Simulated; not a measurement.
**Single-point calculation of CH₄ClGe (charge +1)**

- system: CH₄ClGe, charge +1
- method: RHF-CCSD(T), frozen core/def2-TZVPP

The geometry comes from this level: PBE0-D4/def2-TZVP.

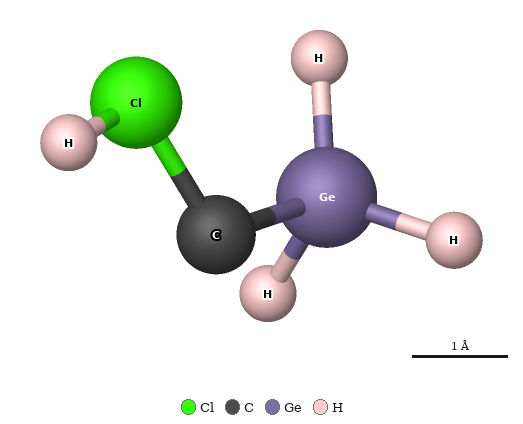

Figure 1. The structure (ball-and-stick view, seen at a tilt). Sticks mark near contacts.

Input:
```yaml
crystal:
  periodic: [false, false, false]
  atoms:
    - {symbol: Cl, position_ang: [-1.771452, -1.248104, 0.994865]}
    - {symbol: C, position_ang: [-0.343043, -1.104297, 0.089753]}
    - {symbol: Ge, position_ang: [0.224604, 0.826310, -0.056626]}
    - {symbol: H, position_ang: [-2.009083, -2.550821, 0.990490]}
    - {symbol: H, position_ang: [0.202077, 0.940278, -1.582755]}
    - {symbol: H, position_ang: [-0.713255, 1.774244, 0.689674]}
    - {symbol: H, position_ang: [1.635312, 0.695219, 0.519351]}
basis:
  gaussian: {orbitals: def2-TZVPP}
total_charge: 1
correlation: {method: ccsd_t}
```

Run on 2 threads of Arm Neoverse V1, 23 GiB of memory available, shared host.

Command:
```bash
dft run in.yaml --threads 2 --pin off --events-out ev --progress --plain --max-ram 4352MiB
```

What the program printed:
```
Functional definition: HF
  name "HF"
  cite "Fock, Z. Phys. 61, 126 (1930) doi:10.1007/BF01340294"
  parent pbe
  exchange = exact_x
  correlation = 0
1067 factors; integrals over basis functions are off by at most 1.1e-3 eV
mean field evaluation 1: about -70056.8257 eV, gradient 1.9e1 eV
mean field evaluation 2: about -70057.0112 eV, gradient 2.0e1 eV
mean field evaluation 4: about -70058.8071 eV, gradient 3.5e0 eV
mean field evaluation 8: about -70058.8824 eV, gradient 3.6e-1 eV
mean field evaluation 16: about -70058.8838 eV, gradient 1.8e-6 eV
mean field -70058.88381264 eV, -2574.6164924975 hartree, gradient 1.8e-6 eV, S^2 0.000000; 0 other end points of the search recorded, 0 dependent functions left out; unrestricted orbitals would lower it
15 core orbitals not correlated: weight in the atoms' cores, before any rotation towards them, 1.000 or more for the frozen orbitals, at most 0.000 for the correlated occupied ones
reference -70058.88381264 eV, -2574.6164924975 hartree; 14, 14 occupied and 148, 148 virtual orbitals, 1067 factors
second order -15.83552628 eV of doubles, -0.00000000 eV of singles
cycle   1  -16.37711849 eV  change   -5.4e-1 eV  update   1.1e-1
cycle   2  -16.97272503 eV  change   -6.0e-1 eV  update   3.7e-2
cycle   3  -17.09065822 eV  change   -1.2e-1 eV  update   2.3e-2
cycle   4  -17.07780434 eV  change    1.3e-2 eV  update   8.8e-3
cycle   5  -17.07939496 eV  change   -1.6e-3 eV  update   4.3e-3
cycle   6  -17.08075473 eV  change   -1.4e-3 eV  update   1.6e-3
cycle   7  -17.08074808 eV  change    6.7e-6 eV  update   6.1e-4
cycle   8  -17.08098315 eV  change   -2.4e-4 eV  update   2.6e-4
cycle   9  -17.08102084 eV  change   -3.8e-5 eV  update   1.1e-4
cycle  10  -17.08095846 eV  change    6.2e-5 eV  update   4.3e-5
cycle  11  -17.08098462 eV  change   -2.6e-5 eV  update   2.0e-5
cycle  12  -17.08099345 eV  change   -8.8e-6 eV  update   8.3e-6
```

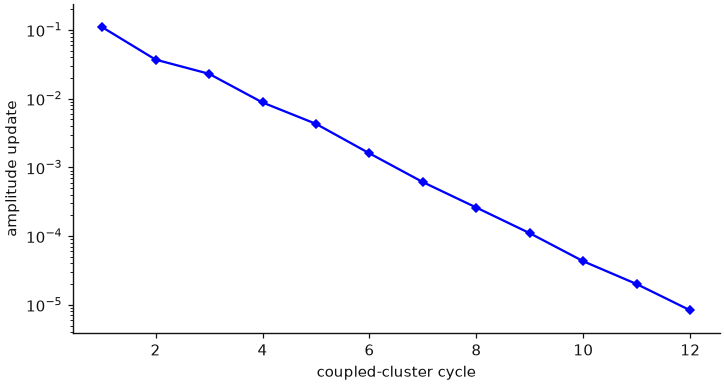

Figure 2. Convergence of the coupled-cluster equations: amplitude update against the coupled-cluster cycle. The residual falls at every step.

```
perturbative correction -0.72773384 eV, -0.0267437253 hartree
Total energy: -70076.69253993 eV, -2575.2709511541 hartree
```

Summary:

| quantity | value |
| --- | --- |
| outcome | converged |
| total energy | −70076.6925 eV |
| mean-field energy | −70058.8838 eV |
| CCSD correlation | −17.0810 eV |
| (T) correction | −0.7277 eV |
| T1 diagnostic | 0.017 |
| SCF solution under orbital rotations | stable within restricted orbitals |
| wall time | 68 s (CPU time 2.2 min) |
| peak memory | 1.6 GiB |
